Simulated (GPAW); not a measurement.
Two runs on Bi2SO2 (Pnnm).

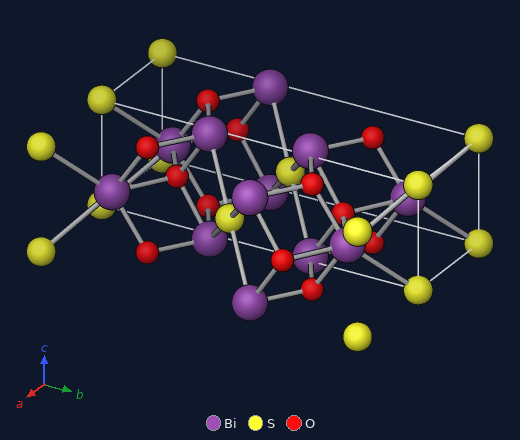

The structure (bismuth purple, sulfur yellow, oxygen red). Bonds to atoms that aren't drawn are left out. 2×1×1 cells are drawn. Some periodic images of atoms are drawn too.

```cif
data_structure
_symmetry_space_group_name_H-M 'P 1'
_symmetry_Int_Tables_number 1
_cell_length_a 3.8773
_cell_length_b 11.9637
_cell_length_c 3.8426
_cell_angle_alpha 90.000
_cell_angle_beta 90.000
_cell_angle_gamma 90.000
_cell_volume 178.25
loop_
_atom_site_label
_atom_site_type_symbol
_atom_site_fract_x
_atom_site_fract_y
_atom_site_fract_z
_atom_site_occupancy
Bi1 Bi 0.41934 0.85612 0.50000 1
Bi2 Bi 0.58066 0.14388 0.50000 1
Bi3 Bi 0.91934 0.64388 0.00000 1
Bi4 Bi 0.08066 0.35612 0.00000 1
S5 S 0.00000 0.00000 0.00000 1
S6 S 0.50000 0.50000 0.50000 1
O7 O 0.44100 0.74911 0.00000 1
O8 O 0.55900 0.25089 0.00000 1
O9 O 0.94100 0.75089 0.50000 1
O10 O 0.05900 0.24911 0.50000 1
```

The cell and positions are those that the Materials Project relaxed with its own functionals (PBE, PBE+U or r2SCAN), kept fixed. Spin-orbit coupling is left out unless a run names it.

The first (GPAW, G0W0 on LDA, PAW, 4×1×4 mesh, 212 bands, screening to 65 eV, Godby-Needs plasmon pole) moved the gap on the mesh from 0.74 eV to 1.09 eV.

**Question.** What gap does the second give (GPAW, G0W0 with rALDA vertex on LDA, PAW, 4×1×4 mesh, 98 bands, screening to 39 eV, Godby-Needs plasmon pole)?

1.22 eV, that is +0.13 eV from the first. 

These stock PAW sets were not made for GW.

In the G0W0 with rALDA vertex run levels were corrected at 2 k points alone, so a gap called «on the mesh» is the least over those, and an edge elsewhere would be missed.

Measured cost of this study's runs, whether or not they are used above (GPAW, LDA, Bi2SO2, 10 atoms, k-mesh 4×1×4, cutoff 600 eV), all on 4 MPI ranks of Intel Xeon 6975P-C (Granite Rapids), shared host:

| run | bands | screening cutoff | frequencies | wall time |
| --- | --- | --- | --- | --- |
| states at fixed density | 222 | – | – | 2.5 min |
| GW | 212 | 65 eV | plasmon pole | 26 min |
| GW | 98 | 39 eV | plasmon pole | 6 min |

Each time is that of one step. Some steps read the files of earlier runs, which need not all be listed here.

[Paths, hosts, dates, memory and timing lines, banners, echoed tables and standing remarks are left out of the program output.]

[Logs are printed without paths, hosts, clocks, repeated set-up lines and the standing remarks that a program may print on its own settings, such as how far it seeks lower states.]

[Runs of the session that timed out or met a known fault of the program may be left out.]

[Hosts, paths, dates, database ids (printed as entryN), source tags and the programs' standing remarks are cut or masked in the printed files.]
